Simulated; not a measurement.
# I_N (+1) in a 72-atom cell of GaN (P6_3mc)

Aim: the structure, spin and electronic states of I_N in GaN (P6_3mc) with charge +1. The model is a cell of 72 host atoms with 1 N taken out and 1 I put in.

Main program and level: unnamed code; plane-wave PAW DFT, r2SCAN; relaxation and single points of a defect supercell at fixed charge in a uniform background.

### Step 1. Starting point

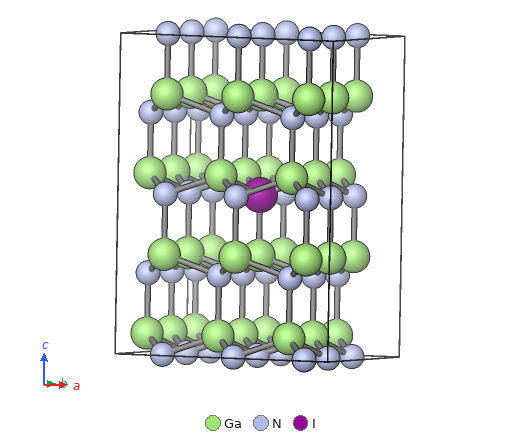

Start, viewed slightly off an axis; gallium green, nitrogen light blue, iodine purple. Some periodic images of atoms are drawn too.

The cell holds 72 atoms: 36 Ga, 35 N and 1 I. Cell: a = 9.550 Å, b = 9.550 Å, c = 10.368 Å, α = 90.0°, β = 90.0°, γ = 120.0°. It derives from GaN (space group P6_3mc). Nearest the centre at fractional (0.556, 0.444, 0.438): I35 at 0.00 Å, Ga26 at 1.95 Å, Ga58 at 1.95 Å, Ga34 at 1.95 Å, Ga33 at 1.95 Å, N28 at 3.18 Å, N32 at 3.18 Å, N60 at 3.18 Å. The cell carries charge +1.

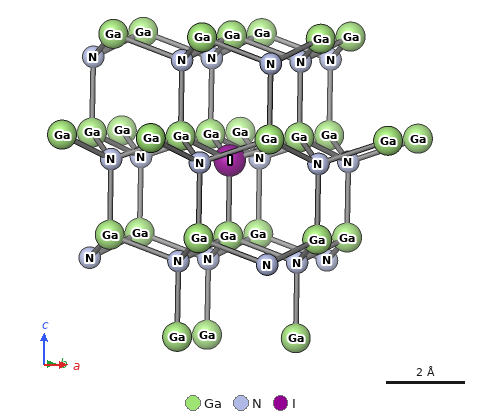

The atoms within 5 Å of the centre.

Structure file:

```xyz
72
Lattice="9.5498 0.0000 0.0000 -4.7749 8.2704 0.0000 0.0000 0.0000 10.3677" Properties=species:S:1:pos:R:3 pbc="T T T"
Ga    1.5916    0.9189    2.5873
Ga    0.0000    1.8379    5.1792
N     1.5916    0.9189    4.5405
N     0.0000    1.8379    1.9486
Ga    1.5916    0.9189    7.7711
Ga    0.0000    1.8379   10.3630
N     1.5916    0.9189    9.7243
N     0.0000    1.8379    7.1324
Ga    0.0000    3.6757    2.5873
Ga   -1.5916    4.5947    5.1792
N     0.0000    3.6757    4.5405
N    -1.5916    4.5947    1.9486
Ga    0.0000    3.6757    7.7711
Ga   -1.5916    4.5947   10.3630
N     0.0000    3.6757    9.7243
N    -1.5916    4.5947    7.1324
Ga   -1.5916    6.4325    2.5873
Ga   -3.1833    7.3515    5.1792
N    -1.5916    6.4325    4.5405
N    -3.1833    7.3515    1.9486
Ga   -1.5916    6.4325    7.7711
Ga   -3.1833    7.3515   10.3630
N    -1.5916    6.4325    9.7243
N    -3.1833    7.3515    7.1324
Ga    4.7749    0.9189    2.5873
Ga    3.1833    1.8379    5.1792
N     4.7749    0.9189    4.5405
N     3.1833    1.8379    1.9486
Ga    4.7749    0.9189    7.7711
Ga    3.1833    1.8379   10.3630
N     4.7749    0.9189    9.7243
N     3.1833    1.8379    7.1324
Ga    3.1833    3.6757    2.5873
Ga    1.5916    4.5947    5.1792
I     3.1833    3.6757    4.5405
N     1.5916    4.5947    1.9486
Ga    3.1833    3.6757    7.7711
Ga    1.5916    4.5947   10.3630
N     3.1833    3.6757    9.7243
N     1.5916    4.5947    7.1324
Ga    1.5916    6.4325    2.5873
Ga    0.0000    7.3515    5.1792
N     1.5916    6.4325    4.5405
N     0.0000    7.3515    1.9486
Ga    1.5916    6.4325    7.7711
Ga    0.0000    7.3515   10.3630
N     1.5916    6.4325    9.7243
N     0.0000    7.3515    7.1324
Ga    7.9582    0.9189    2.5873
Ga    6.3665    1.8379    5.1792
N     7.9582    0.9189    4.5405
N     6.3665    1.8379    1.9486
Ga    7.9582    0.9189    7.7711
Ga    6.3665    1.8379   10.3630
N     7.9582    0.9189    9.7243
N     6.3665    1.8379    7.1324
Ga    6.3665    3.6757    2.5873
Ga    4.7749    4.5947    5.1792
N     6.3665    3.6757    4.5405
N     4.7749    4.5947    1.9486
Ga    6.3665    3.6757    7.7711
Ga    4.7749    4.5947   10.3630
N     6.3665    3.6757    9.7243
N     4.7749    4.5947    7.1324
Ga    4.7749    6.4325    2.5873
Ga    3.1833    7.3515    5.1792
N     4.7749    6.4325    4.5405
N     3.1833    7.3515    1.9486
Ga    4.7749    6.4325    7.7711
Ga    3.1833    7.3515   10.3630
N     4.7749    6.4325    9.7243
N     3.1833    7.3515    7.1324
```

Screening for the image-charge correction: ε∞ = (5.83, 5.83, 6.02), ε0 = (10.10, 10.10, 11.19), computed on the host (DFPT, PBEsol, on the r2SCAN cell), and a cell off the functional's own equilibrium shifts the ionic part.

The cell's shortest repeat is 9.5 Å.

Spin is on, and the cell's moment is fixed at 1 μB.

### Step 2. Relaxing the atoms, r2SCAN

Random displacements of about 0.05 Å break the site symmetry at the start, so that the relaxation can reach a distorted minimum if there is one. Forces are taken at one point at (¼, ¼, ¼). The cell holds 1 electron fewer than the neutral one, with a uniform background that keeps it neutral on the whole. The electron count is odd, so at least one spin is unpaired; this run locks the moment at 1 μB.

File qp1_M1.relax/input.yaml:

```yaml
crystal:
  lattice:
    - [9.54981763, 0.0, 0.0]
    - [-4.77490882, 8.27038467, 0.0]
    - [0.0, 0.0, 10.36766323]
  atoms:
    - { symbol: Ga, position: [0.22222222, 0.11111111, 0.24955312] }
    - { symbol: Ga, position: [0.11111111, 0.22222222, 0.49955312] }
    - { symbol: "N", position: [0.22222222, 0.11111111, 0.43794688] }
    - { symbol: "N", position: [0.11111111, 0.22222222, 0.18794688] }
    - { symbol: Ga, position: [0.22222222, 0.11111111, 0.74955312] }
    - { symbol: Ga, position: [0.11111111, 0.22222222, 0.99955312] }
    - { symbol: "N", position: [0.22222222, 0.11111111, 0.93794688] }
    - { symbol: "N", position: [0.11111111, 0.22222222, 0.68794688] }
    - { symbol: Ga, position: [0.22222222, 0.44444444, 0.24955312] }
    - { symbol: Ga, position: [0.11111111, 0.55555556, 0.49955312] }
    - { symbol: "N", position: [0.22222222, 0.44444444, 0.43794688] }
    - { symbol: "N", position: [0.11111111, 0.55555556, 0.18794688] }
    - { symbol: Ga, position: [0.22222222, 0.44444444, 0.74955312] }
    - { symbol: Ga, position: [0.11111111, 0.55555556, 0.99955312] }
    - { symbol: "N", position: [0.22222222, 0.44444444, 0.93794688] }
    - { symbol: "N", position: [0.11111111, 0.55555556, 0.68794688] }
    - { symbol: Ga, position: [0.22222222, 0.77777778, 0.24955312] }
    - { symbol: Ga, position: [0.11111111, 0.88888889, 0.49955312] }
    - { symbol: "N", position: [0.22222222, 0.77777778, 0.43794688] }
    - { symbol: "N", position: [0.11111111, 0.88888889, 0.18794688] }
    - { symbol: Ga, position: [0.22222222, 0.77777778, 0.74955312] }
    - { symbol: Ga, position: [0.11111111, 0.88888889, 0.99955312] }
    - { symbol: "N", position: [0.22222222, 0.77777778, 0.93794688] }
    - { symbol: "N", position: [0.11111111, 0.88888889, 0.68794688] }
    - { symbol: Ga, position: [0.55555556, 0.11111111, 0.24955312] }
    - { symbol: Ga, position: [0.44444444, 0.22222222, 0.49955312] }
    - { symbol: "N", position: [0.55555556, 0.11111111, 0.43794688] }
    - { symbol: "N", position: [0.44444444, 0.22222222, 0.18794688] }
    - { symbol: Ga, position: [0.55555556, 0.11111111, 0.74955312] }
    - { symbol: Ga, position: [0.44444444, 0.22222222, 0.99955312] }
    - { symbol: "N", position: [0.55555556, 0.11111111, 0.93794688] }
    - { symbol: "N", position: [0.44444444, 0.22222222, 0.68794688] }
    - { symbol: Ga, position: [0.55555556, 0.44444444, 0.24955312] }
    - { symbol: Ga, position: [0.44444444, 0.55555556, 0.49955312] }
    - { symbol: I, position: [0.55555556, 0.44444444, 0.43794688] }
    - { symbol: "N", position: [0.44444444, 0.55555556, 0.18794688] }
    - { symbol: Ga, position: [0.55555556, 0.44444444, 0.74955312] }
    - { symbol: Ga, position: [0.44444444, 0.55555556, 0.99955312] }
    - { symbol: "N", position: [0.55555556, 0.44444444, 0.93794688] }
    - { symbol: "N", position: [0.44444444, 0.55555556, 0.68794688] }
    - { symbol: Ga, position: [0.55555556, 0.77777778, 0.24955312] }
    - { symbol: Ga, position: [0.44444444, 0.88888889, 0.49955312] }
    - { symbol: "N", position: [0.55555556, 0.77777778, 0.43794688] }
    - { symbol: "N", position: [0.44444444, 0.88888889, 0.18794688] }
    - { symbol: Ga, position: [0.55555556, 0.77777778, 0.74955312] }
    - { symbol: Ga, position: [0.44444444, 0.88888889, 0.99955312] }
    - { symbol: "N", position: [0.55555556, 0.77777778, 0.93794688] }
    - { symbol: "N", position: [0.44444444, 0.88888889, 0.68794688] }
    - { symbol: Ga, position: [0.88888889, 0.11111111, 0.24955312] }
    - { symbol: Ga, position: [0.77777778, 0.22222222, 0.49955312] }
    - { symbol: "N", position: [0.88888889, 0.11111111, 0.43794688] }
    - { symbol: "N", position: [0.77777778, 0.22222222, 0.18794688] }
    - { symbol: Ga, position: [0.88888889, 0.11111111, 0.74955312] }
    - { symbol: Ga, position: [0.77777778, 0.22222222, 0.99955312] }
    - { symbol: "N", position: [0.88888889, 0.11111111, 0.93794688] }
    - { symbol: "N", position: [0.77777778, 0.22222222, 0.68794688] }
    - { symbol: Ga, position: [0.88888889, 0.44444444, 0.24955312] }
    - { symbol: Ga, position: [0.77777778, 0.55555556, 0.49955312] }
    - { symbol: "N", position: [0.88888889, 0.44444444, 0.43794688] }
    - { symbol: "N", position: [0.77777778, 0.55555556, 0.18794688] }
    - { symbol: Ga, position: [0.88888889, 0.44444444, 0.74955312] }
    - { symbol: Ga, position: [0.77777778, 0.55555556, 0.99955312] }
    - { symbol: "N", position: [0.88888889, 0.44444444, 0.93794688] }
    - { symbol: "N", position: [0.77777778, 0.55555556, 0.68794688] }
    - { symbol: Ga, position: [0.88888889, 0.77777778, 0.24955312] }
    - { symbol: Ga, position: [0.77777778, 0.88888889, 0.49955312] }
    - { symbol: "N", position: [0.88888889, 0.77777778, 0.43794688] }
    - { symbol: "N", position: [0.77777778, 0.88888889, 0.18794688] }
    - { symbol: Ga, position: [0.88888889, 0.77777778, 0.74955312] }
    - { symbol: Ga, position: [0.77777778, 0.88888889, 0.99955312] }
    - { symbol: "N", position: [0.88888889, 0.77777778, 0.93794688] }
    - { symbol: "N", position: [0.77777778, 0.88888889, 0.68794688] }
  host:
    repeats: [3, 3, 2]
    atoms:
      - { symbol: Ga, position: [0.66666667, 0.33333333, 0.49910624] }
      - { symbol: Ga, position: [0.33333333, 0.66666667, 0.99910624] }
      - { symbol: "N", position: [0.66666667, 0.33333333, 0.87589376] }
      - { symbol: "N", position: [0.33333333, 0.66666667, 0.37589376] }
total_charge: 1
basis:
  ecutwfc: 500
  xc_grid: 2
hamiltonian:
  xc: r2scan
  pseudopotentials: { kind: paw, paw: { folder: soft_1 } }
kpoints:
  mp_grid: { grid: [1, 1, 1], shift: [0.25, 0.25, 0.25] }
magnetization:
  spin_polarized: true
  initial_magnetization: 1
  spin_locking: { lock_magnetization: hard }
scf:
  occupations: { method: fixed }
  max_iter: 60
output:
  forces: true
  charged_corrections:
    epsilon: [5.83, 5.83, 6.02]
    static_epsilon: [10.1, 10.1, 11.19]
    defect_position: [0.555556, 0.444444, 0.437947]
relax:
  f_tol: 0.02
  max_steps: 80
  random_displacement: { amplitude: 0.05, seed: 5102 }
checkpoint:
  write: "../qp1_M1.relax.run"
  compress: false
  write_wavefunctions: true
  write_every: 100000
```

On the command line:

```
> dft run input.yaml --threads 4 --pin off --max-ram 15073MiB --backend cpu --events-out ev --progress --plain --runs-dir out
```

Numbers of over 12 decimals in the logs are rounded to 6 here.

Log:

```text
[... repeated set-up lines and file paths are left out, and long positions are rounded to six places ...]
Warning: This run holds its total moment fixed (magnetization.spin_locking.lock_magnetization: hard) and mixes its density by anderson or broyden (scf.mixing.algorithm, typed or taken by auto). [...]
Engine: dft, aarch64-unknown-linux-gnu
Pseudopotentials: kind: paw
Pseudopotential: Ga, paw, valence charge 13, recommended cutoff 500 eV (meta_gga), soft_1/Ga.paw
Pseudopotential: N, paw, valence charge 5, recommended cutoff 500 eV (meta_gga), soft_1/N.paw
Pseudopotential: I, paw, valence charge 17, recommended cutoff 500 eV (meta_gga), soft_1/I.paw
Functional definition: r2SCAN
  parameter k0 = 0.174
  parameter k1 = 0.065
  parameter a1 = 4.9479
  exchange = r2scan_x(k0 = k0, k1 = k1, a1 = a1)
  correlation = r2scan_c
Crystal: 72 atoms, lattice volume = 818.845 Å³
Basis set: ecut = 500 eV, 20899 PW (Γ), exchange–correlation on 144×144×160 points (8 copies of the dense FFT grid, shifted against one another)
Bands: 402, of which v1, the nominal top of the filled ones, is band 330 counted from 1 (329 counted from 0)
Symmetry: 1 space group operations
k-points: 1
Non-local potential: Ga, projectors of the file, l = 0: 2, l = 1: 2, l = 2: 3, l = 3: 1
Non-local potential: N, projectors of the file, l = 0: 2, l = 1: 2, l = 2: 1
Non-local potential: I, projectors of the file, l = 0: 2, l = 1: 2, l = 2: 2, l = 3: 1
PAW form: soft (Blöchl's): semilocal exchange-correlation on the pseudo side does not see the compensation charge
PAW frozen core: Ga, regenerated for the run's functional (the file was generated under x = pbe(κ = 0.804, μ = 0.219515), c = pbe(β = 0.066725))
PAW frozen core: N, regenerated for the run's functional (the file was generated under x = pbe(κ = 0.804, μ = 0.219515), c = pbe(β = 0.066725))
PAW frozen core: I, regenerated for the run's functional (the file was generated under x = pbe(κ = 0.804, μ = 0.219515), c = pbe(β = 0.066725))
PAW one-centre angular grid: Ga, 590 points (default); XC on 160 Gauss nodes
PAW one-centre angular grid: N, 302 points (default); XC on 160 Gauss nodes
PAW one-centre angular grid: I, 590 points (default); XC on 160 Gauss nodes
Initial density: superposition of atomic densities (chi_scale 0.1, normalization cell, long waves kept (reshape's long-wave potential 0.12 eV rms))
Starting moments: Σ|m| = 1 μB on 72 of 72 sites
Initial wavefunctions: pseudopotential atomic-orbital guess
Functional: x = r2scan, c = r2scan; τ floored in thin density (d = 2e-4 eV/Å³)
SCF iter   1: F=—  HF=-157499.825298 eV  |F-HF|=—  |Δ(HF+E_count)|=         —  Δρ=6.04e-2 (↑5.87e-2 ↓6.04e-2)  dr2=9.69e1  dr2_τ=2.55e0  dr2_m=2.07e-2  M=1.000 μB ∫|m|=1.036 μB  β_m=1.20  ethr=3.10e-3  ⟨swp⟩=6.0  Hψ=2790  notcnv=0  defer=130
preconditioner: auto → Resta (q_TF=auto, 2.631 Å⁻¹)  ε∞=4.3  [insulator: Δε(μ)=0.738 eV  Ē_g=18.086 eV  n_scr=236 (ndim 8)  ℏωp=33.1 eV  f_vac=0.000  ε∞_Penn≈4.3]
spin=Collinear: Resta preconditioning applied to the charge; magnetization (m = ρ↑ − ρ↓) channel mixes plain (no charge-response kernel on spin).
SCF iter   2: F=—  HF=-157483.445828 eV  |F-HF|=—  |Δ(HF+E_count)|=    1.64e1  Δρ=3.76e-2 (↑3.76e-2 ↓3.72e-2)  dr2=3.41e1  dr2_τ=1.37e-1  dr2_m=5.58e-4  M=1.000 μB ∫|m|=1.104 μB  β_m=1.20  ethr=3.10e-3  ⟨swp⟩=3.0  Hψ=1315  notcnv=0  defer=137  κ⁻¹=1.0e0(r=1)
SCF iter   3: F=—  HF=-157480.228343 eV  |F-HF|=—  |Δ(HF+E_count)|=    3.22e0  Δρ=1.75e-2 (↑1.75e-2 ↓1.70e-2)  dr2=5.32e0  dr2_τ=3.29e-2  dr2_m=2.34e-2  M=1.000 μB ∫|m|=1.154 μB  β_m=1.20  ethr=3.10e-3  ⟨swp⟩=4.0  Hψ=1199  notcnv=0  defer=136  κ⁻¹=7.8e-2(r=2)
[...]
Magnetization: 1.0000 μB (330.0000 up, 329.0000 down)
Absolute magnetization: 1.1700 μB (∫|ρ↑−ρ↓|, with the PAW one-centre terms)
Spin contamination: 0.0039 ħ² per cell (⟨S²⟩ above its minimum at these occupations)
Per-site moments (μB) at R_I (Å): [(-4.093243382434929e-5, 0.797901), (0.00199012, 0.788876), (0.00533683, 0.782446), [... 69 left out ...]
Free energy (F): -157498.694687 eV
Harris-Foulkes:  -157498.694687 eV  (|F-HF|=8.35e-9)
Internal energy: -157498.694687 eV  (E = F + TS)
E sigma→0 (E₀):  -157498.694687 eV
Fermi energy:    12.726142 (↑ 12.726142, ↓ 9.637339) eV
--- Per-component energies (eV) ---
  E_band       = -638.993010
  E_kinetic    = 8707.809532
  E_local      = -51929.093735  (includes V_loc(G=0)·N_el)
  E_nonlocal   = -1828.469544
  E_hartree    = 32902.001175
  E_xc         = -4218.314533
  E_vxc        = -5083.165336  (∫ρ·V_xc dr)
  E_paw        = -81761.833925  (= ΣΔE_a)
  E_vpaw       = -16586.592255  (= ΣTr[D̂ρ^β])
  E_aug_tail   = 0.000295  (compensation charges beyond the density's cutoff)
  E_vtau       = 276.515750  (kinetic-family band-sum trace: ∫τ·v_τ [+ j·A + Jᵃ·Aᵃ] dr)
  E_ewald      = -59346.321923
  E_core_change = -24.472030  (= ΣΔE_core)
  E_smearing   = -0.000000  (= −TS)
  E_closure    = -0.000000  (closes the sum)
  E_deformation_potential = 18.521780  (in the stress; not in F)
  Σ components = -157498.694687   (vs F -157498.694687, Δ=0.00e0)
--- Forces (eV/Å), atoms counted from 1 ---
  atom   1  Ga    -0.00172070    -0.00055401    -0.00018624
  atom   2  Ga    -0.00058533     0.00014850     0.00101664
  [... 23 atoms left out ...]
  atom  26  Ga    -0.00288358    -0.00430013    -0.00031746
  [... 1 atom left out ...]
  atom  28  N     -0.00042790     0.00230277    -0.00182567
  [... 3 atoms left out ...]
  atom  32  N     -0.00055068    -0.00056693    -0.00134534
  atom  33  Ga    -0.00214756    -0.00066456     0.01193082
  atom  34  Ga    -0.00446013     0.00130171    -0.00006723
  atom  35  I     -0.00453834     0.00001259    -0.00522992
  atom  36  N      0.00207889    -0.00156247    -0.00162848
  [... 21 atoms left out ...]
  atom  58  Ga     0.00388121     0.00358445     0.00185222
  [... 1 atom left out ...]
  atom  60  N     -0.00161396    -0.00078887    -0.00268188
  [... 3 atoms left out ...]
  atom  64  N     -0.00059116     0.00008842    -0.00111160
  [... 8 atoms left out ...]
  max |Σ_I F_I| component: 1.84e-3 eV/Å
--- Charged-cell corrections in eV (Makov–Payne, q = +1.000 e, ε = [10.100, 10.100, 11.190]) ---
  F (periodic)     = -157498.694687  (uncorrected; the corrections below are reported, never added to it)
  E_corr1          = +0.209877  (monopole, q²α_M/2ε̄L, of the cell on which ε is isotropic)
  F Makov-Payne    = -157498.484810  (F + E_corr1; no measured alignment; for a localised charge, not one spread in a band: unchecked)
  no potential alignment in this run, which stands beside a crystal: run the host's input off dft write-host-input, and read the two finished runs by dft place-levels (neither reads a slab, a wire or a sheet, whose cell leaves a vacuum)
--- Band table (eV) ---
  k-point 0 ↑: bands = ["-36.3609", "-36.3533", "-36.3212", "-36.3203", [... 394 left out ...] "19.0523", "19.1613", "19.2322", "19.3563"]
  k-point 0 ↓: bands = ["-36.3612", "-36.3537", "-36.3220", "-36.3211", [... 394 left out ...] "19.0711", "19.1802", "19.2551", "19.3768"]
--- Relaxed structure (13 steps of the walk, 12 accepted, 0 SCFs on fresh bases) ---
  F+E_penalty+E_count = -157498.69468718 eV   max|allowed force component| = 1.192e-2 eV/Å
  atoms:
    - { symbol: Ga, position: [0.222164, 0.110868, 0.247696] }
    - { symbol: Ga, position: [0.109984, 0.222338, 0.499760] }
    [... 23 atoms left out ...]
    - { symbol: Ga, position: [0.420009, 0.171721, 0.516891] }
    [... 1 atom left out ...]
    - { symbol: N, position: [0.441335, 0.215091, 0.179895] }
    [... 3 atoms left out ...]
    - { symbol: N, position: [0.442684, 0.217309, 0.696484] }
    - { symbol: Ga, position: [0.556357, 0.444465, 0.188072] }
    - { symbol: Ga, position: [0.402289, 0.598283, 0.525735] }
    - { symbol: I, position: [0.548227, 0.452658, 0.433399] }
    - { symbol: N, position: [0.441739, 0.559060, 0.176684] }
    [... 21 atoms left out ...]
    - { symbol: Ga, position: [0.829115, 0.580780, 0.516863] }
    [... 1 atom left out ...]
    - { symbol: N, position: [0.785682, 0.559417, 0.179965] }
    [... 3 atoms left out ...]
    - { symbol: N, position: [0.783391, 0.558073, 0.696426] }
    [... 8 atoms left out ...]
[key lines of the parts left out:]
SCF converged after 2 iterations
```

The job ended after 17 min (4 threads of Arm Neoverse V1, shared host; peak memory 5 GiB).

Step by step:

```
step  energy less that of the first step (eV)  largest force component (eV/Å)
   1                                   0.0000                         22.2174
   2                                 -10.8469                         10.1782
   3                                 -13.8310                          7.5641
   4                                 -17.5703                          2.5554
   5                                 -18.3891                          0.2798
   6                                 -18.4115                          0.1782
   7                                 -18.4570                          0.3925
   8                                 -18.5523                          0.3919
   9                                 -18.5370                          0.7398
  10                                 -18.6125                          0.1468
  11                                 -18.6155                          0.0743
  12                                 -18.6165                          0.0256
  13                                 -18.6166                          0.0119
```

Relaxation step 9 was tried and not accepted.

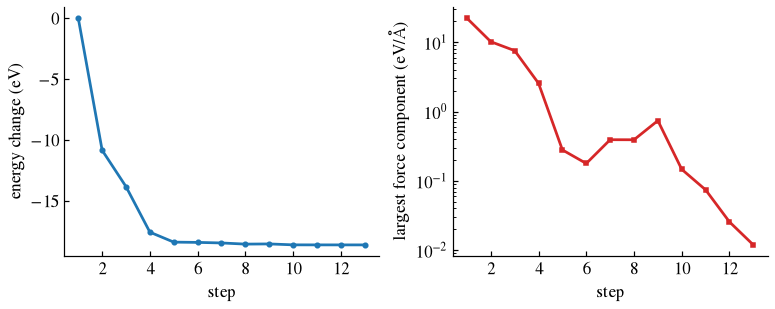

Energy and largest force along the relaxation.

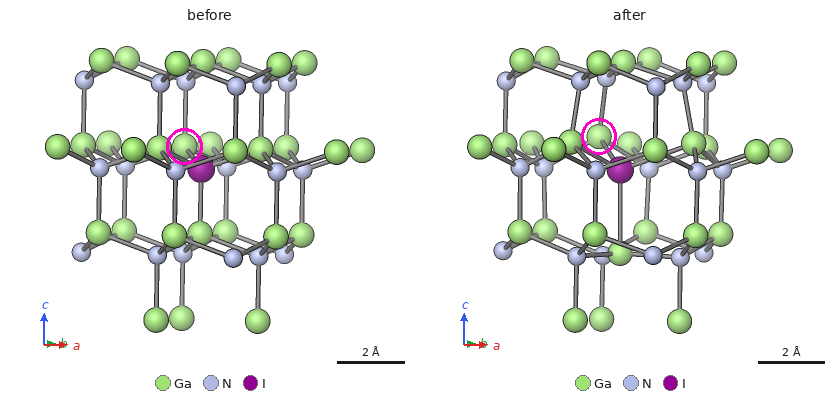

Before and after: the atoms that start within 5 Å of the centre. Ga34, which moves most, is ringed if it is among them.

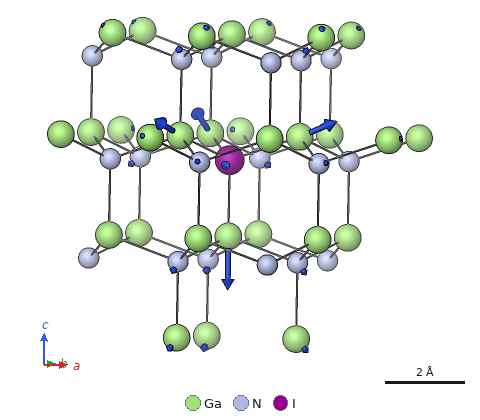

Displacements in the relaxation from the typed sites near the centre, exaggerated, the mean shift taken out; the longest in the cell stands for 0.75 Å.

The atoms that moved most (Å, from the sites as typed, ahead of the random displacement, the mean shift of all atoms taken out):

```
atom      dx      dy      dz  length
Ga34  -0.604   0.347   0.273   0.748
Ga33   0.010  -0.006  -0.636   0.636
Ga58   0.373   0.203   0.181   0.461
Ga26   0.011  -0.424   0.181   0.461
 N40  -0.003   0.000   0.137   0.137
 I35  -0.106   0.062  -0.045   0.131
Ga38  -0.058   0.034  -0.108   0.127
 N36  -0.040   0.023  -0.115   0.124
```

The largest force component ends at 0.0119 eV/Å, within the tolerance of 0.02 eV/Å. The energy fell by 18.62 eV, counted from the randomly displaced start.

Neighbours of I35 at the end:

```
atom  distance (Å)
Ga58         2.482
Ga26         2.482
Ga33         2.547
Ga34         2.594
 N43         3.128
 N11         3.128
 N36         3.191
 N67         3.222
  N3         3.223
 N40         3.263
```

(Part 1 of 2 ends here.)

[Logs are printed without paths, hosts, clocks, repeated set-up lines and the standing remarks that a program may print on its own settings, such as how far it seeks lower states.]

[Hosts, paths, dates, database ids (printed as entryN), source tags and the programs' standing remarks are cut or masked in the printed files.]

[A defect's name tells the site on which it was built; relaxed atoms can leave that site.]

[For some hosts the program warned that the k-mesh of the response run may be too coarse for force constants and the static dielectric constant; such warnings are not shown here.]
